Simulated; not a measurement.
# GaNH (quartet): correlated methods under varied settings at a displaced geometry (v1)

Aim: run GaNH (quartet) at one geometry under a spread of methods and options, and see what each costs and gives.

Computed with an electronic-structure code, Gaussian basis. Level: the settings change from run to run.

21 further runs of the same task are left out: 8 for a known fault of the program, 3 that didn't finish, 10 set aside as unsound or not needed.

**1. What is computed**

The geometry is a PBE0/def2-TZVP stationary point (not a proven minimum) with its atoms shifted at random (size 0.040 Å). No spin-orbit coupling is included. The filled d shell of Ga may be among the frozen orbitals whatever the setting's name suggests; the logs give the count.

3 atoms, charge 0, spin multiplicity 4.

Atoms are counted from 1 here; the program's logs count them from 0.

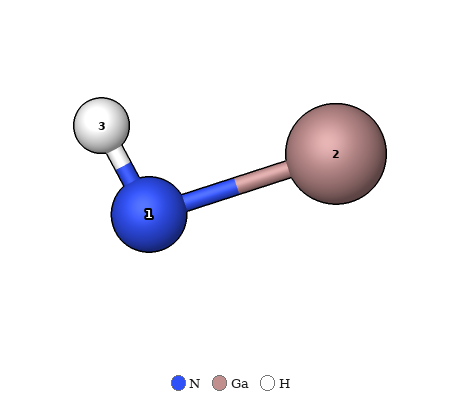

The structure; nitrogen blue, gallium pink, hydrogen white; atoms are numbered from 1 in the order of the file.

**2. MP2 on UHF/6-31G**

File in.yaml:

```yaml
crystal:
  periodic: [false, false, false]
  atoms:
    - {symbol: N, position_ang: [0.000125, -0.116819, 1.695897]}
    - {symbol: Ga, position_ang: [-0.000708, 0.010264, -0.368848]}
    - {symbol: H, position_ang: [0.047256, 0.913385, 1.947783]}
basis:
  gaussian: {orbitals: 6-31G}
magnetization: {spin_polarized: true, initial_magnetization: 3}
correlation: {method: mp2, electrons: valence}
accuracy: high
output: {forces: true}
```

Started as:

```bash
dft run in.yaml --threads 1 --pin off --events-out ev --progress --plain --max-ram 2393MiB
```

The log of the run:

```text
Functional definition: HF
  name "HF"
  cite "Fock, Z. Phys. 61, 126 (1930) doi:10.1007/BF01340294"
  parent pbe
  exchange = exact_x
  correlation = 0
702 factors; integrals over basis functions are off by at most 6.6e-9 eV
mean field evaluation 1: about -53818.4464 eV, gradient 8.3e0 eV
mean field evaluation 2: about -53818.4928 eV, gradient 8.3e0 eV
mean field evaluation 4: about -53819.2062 eV, gradient 1.5e0 eV
mean field evaluation 8: about -53819.2389 eV, gradient 2.2e-1 eV
mean field evaluation 16: about -53819.2401 eV, gradient 2.9e-8 eV
mean field evaluation 32: about -53819.2103 eV, gradient 2.1e-1 eV
mean field evaluation 64: about -53819.2052 eV, gradient 3.0e-1 eV
mean field -53819.24011876 eV, -1977.8205943732 hartree, gradient 4.2e-8 eV, S^2 3.811201; 6 other end points of the search recorded, 0 dependent functions left out
10 core orbitals not correlated: weight in the atoms' cores, before any rotation towards them, 1.000 or more for the frozen orbitals, at most 0.000 for the correlated occupied ones
reference -53819.24011876 eV, -1977.8205943732 hartree; 11, 8 occupied and 19, 22 virtual orbitals, 702 factors
second order -7.08059616 eV of doubles, -0.00000000 eV of singles
the calculation of the forces begins
Total energy: -53826.32071492 eV, -1978.0808014828 hartree
Atom 0 at     0.000125    -0.116819     1.695897 Å, force     0.036662     0.808616     0.093107 eV/Å
Atom 1 at    -0.000708     0.010264    -0.368848 Å, force    -0.008024    -0.158212    -0.286518 eV/Å
Atom 2 at     0.047256     0.913385     1.947783 Å, force    -0.028638    -0.650404     0.193411 eV/Å
Dipole moment:     0.011277     0.255428    -0.066337 e Å
```

Wall time 2.2 s (1 thread of Arm Neoverse V2, shared host).

From the report: ⟨S²⟩ of the determinant 3.811 (pure quartet: 3.75).

**3. CASSCF(7,6)/STO-3G**

File in.yaml:

```yaml
crystal:
  periodic: [false, false, false]
  atoms:
    - {symbol: N, position_ang: [0.000125, -0.116819, 1.695897]}
    - {symbol: Ga, position_ang: [-0.000708, 0.010264, -0.368848]}
    - {symbol: H, position_ang: [0.047256, 0.913385, 1.947783]}
basis:
  gaussian: {orbitals: STO-3G}
magnetization: {spin_polarized: false, initial_magnetization: 3}
correlation: {active_space: {window: {electrons: 7, orbitals: 6}}}
```

Launched as before.

The log of the run (excerpt; [...] marks lines left out):

```text
Functional definition: HF
  name "HF"
  cite "Fock, Z. Phys. 61, 126 (1930) doi:10.1007/BF01340294"
  parent pbe
[...]
253 factors; integrals over basis functions are off by at most 5.4e-5 eV
[...]
mean field -53204.55134374 eV, -1955.2311985423 hartree, gradient 2.1e-6 eV, S^2 3.750000; 20 other end points of the search recorded, 0 dependent functions left out
reference -53204.55134374 eV, -1955.2311985423 hartree; 21, 18 occupied and 3, 6 virtual orbitals, 253 factors
state -53205.34262333 eV, -1955.2602775307 hartree
Total energy: -53205.34262333 eV, -1955.2602775307 hartree
```

Wall time 3.3 s (1 thread of Arm Neoverse V2, shared host).

From the report: 90 determinants; active occupations 1.99, 1.93, 1.00, 1.00, 1.00, 0.07.

**4. BCCD/cc-pVDZ**

File in.yaml:

```yaml
crystal:
  periodic: [false, false, false]
  atoms:
    - {symbol: N, position_ang: [0.000125, -0.116819, 1.695897]}
    - {symbol: Ga, position_ang: [-0.000708, 0.010264, -0.368848]}
    - {symbol: H, position_ang: [0.047256, 0.913385, 1.947783]}
basis:
  gaussian: {orbitals: cc-pVDZ}
magnetization: {spin_polarized: true, initial_magnetization: 3}
hamiltonian: {xc: {name: r2SCAN}}
correlation: {method: bccd, electrons: outside_noble_gas, diis_vectors: 12}
```

Launched as before.

The log of the run (excerpt; [...] marks lines left out):

```text
Functional definition: r2SCAN
  name "r2SCAN"
  cite "Furness, Kaplan, Ning, Perdew & Sun, J. Phys. Chem. Lett. 11, 8208 (2020) doi:10.1021/acs.jpclett.0c02405"
  cite "Furness, Kaplan, Ning, Perdew & Sun, J. Phys. Chem. Lett. 11, 9248 (2020) doi:10.1021/acs.jpclett.0c03077"
  parent r2scan
[...]
506 factors; integrals over basis functions are off by at most 6.0e-4 eV
[...]
mean field -53877.71706147 eV, -1979.9695823806 hartree, gradient 3.1e-6 eV, S^2 3.765405; 6 other end points of the search recorded, 0 dependent functions left out
15 core orbitals not correlated: weight in the atoms' cores, before any rotation towards them, 0.932 or more for the frozen orbitals, at most 0.075 for the correlated occupied ones
reference -53827.30936390 eV, -1978.1171336625 hartree; 6, 3 occupied and 25, 28 virtual orbitals, 506 factors
second order -4.61589402 eV of doubles, -0.21638838 eV of singles
cycle   1  -5.12224046 eV  change   -2.9e-1 eV  update   6.5e-2
[...]
cycle  13  -5.35371401 eV  change    2.8e-6 eV  update   6.3e-6
Total energy: -53832.66307790 eV, -1978.3138790233 hartree
```

It took 13 s on 1 thread of Arm Neoverse V2, shared host.

From the report: ⟨S²⟩ of the determinant 3.765 (pure quartet: 3.75); correlation -5.3537 eV; largest double amplitude 0.07.

**5. BCCD(T) on ROHF/STO-3G**

File in.yaml:

```yaml
crystal:
  periodic: [false, false, false]
  atoms:
    - {symbol: N, position_ang: [0.000125, -0.116819, 1.695897]}
    - {symbol: Ga, position_ang: [-0.000708, 0.010264, -0.368848]}
    - {symbol: H, position_ang: [0.047256, 0.913385, 1.947783]}
basis:
  gaussian: {orbitals: STO-3G}
magnetization: {spin_polarized: false, initial_magnetization: 3}
correlation: {method: bccd_t, electrons: all}
scf: {lower_state_search: full}
output: {forces: true}
```

The command is unchanged.

The log of the run (excerpt; [...] marks lines left out):

```text
Functional definition: HF
  name "HF"
  cite "Fock, Z. Phys. 61, 126 (1930) doi:10.1007/BF01340294"
  parent pbe
[...]
253 factors; integrals over basis functions are off by at most 5.4e-5 eV
[...]
mean field -53204.55134374 eV, -1955.2311985423 hartree, gradient 2.0e-6 eV, S^2 3.750000; 32 other end points of the search recorded, 0 dependent functions left out
[...]
determinant -53204.55134374 eV, -1955.2311985423 hartree, with singles and doubles -53206.80086611 eV, -1955.3138669648 hartree
determinant -53204.51194853 eV, -1955.2297507951 hartree, with singles and doubles -53206.72862512 eV, -1955.3112121574 hartree
determinant -53204.49154256 eV, -1955.2290008895 hartree, with singles and doubles -53206.71118396 eV, -1955.3105712064 hartree
determinant -53204.30185196 eV, -1955.2220298884 hartree, with singles and doubles -53206.60196995 eV, -1955.3065576654 hartree
[...]
determinant -53204.22822025 eV, -1955.2193239732 hartree, with singles and doubles -53206.53385959 eV, -1955.3040546561 hartree
reference -53204.55134374 eV, -1955.2311985423 hartree; 21, 18 occupied and 3, 6 virtual orbitals, 253 factors
second order -1.53981724 eV of doubles, -0.02372760 eV of singles
cycle   1  -2.25334629 eV  change    1.7e-2 eV  update   1.4e-2
[...]
cycle 139  -2.24036492 eV  change   5.7e-10 eV  update   4.8e-9
perturbative correction -0.08192030 eV, -0.0030105156 hartree
[...]
the multipliers restart with 30 DIIS vectors
Total energy: -53206.87362897 eV, -1955.3165409502 hartree
Atom 0 at     0.000125    -0.116819     1.695897 Å, force    -0.065135    -1.365312    -1.176784 eV/Å
Atom 1 at    -0.000708     0.010264    -0.368848 Å, force    -0.003803    -0.129036     0.630592 eV/Å
Atom 2 at     0.047256     0.913385     1.947783 Å, force     0.068939     1.494348     0.546193 eV/Å
Dipole moment:     0.011056     0.237007     0.125290 e Å
```

It took 86 s on 1 thread of Arm Neoverse V2, shared host.

From the report: correlation -2.3223 eV; largest double amplitude 0.15.

**6. All runs side by side**

Where basis and cores are those of an earlier UCCSDT(Q)/cc-pVDZ run (-53833.1151 eV), and the state is the same kind, the miss against it is given.

| level | correlated | functions | energy (eV) | from UCCSDT(Q) (meV) | time |
| --- | --- | --- | --- | --- | --- |
| MP2 on UHF/6-31G | valence | 40 | -53826.3207 |  | 2.2 s |
| CASSCF(7,6)/STO-3G |  | 24 | -53205.3426 |  | 3.3 s |
| BCCD/cc-pVDZ (on r2SCAN orbitals) | outside noble gas | 46 | -53832.6631 | 452.0 | 13 s |
| BCCD(T) on ROHF/STO-3G | all | 24 | -53206.8736 |  | 86 s |

**7. What came out**

```
quantity                         value
    runs                             4
quickest       MP2 on UHF/6-31G, 2.2 s
 slowest  BCCD(T) on ROHF/STO-3G, 86 s
```

Total energies in different bases, with other cores or another treatment of relativity can't be set against each other. BCCD(T) on ROHF/STO-3G took 39 times as long as MP2 on UHF/6-31G; the jobs differ in more than the method. Cores frozen from Kohn-Sham orbitals shift the total energy.
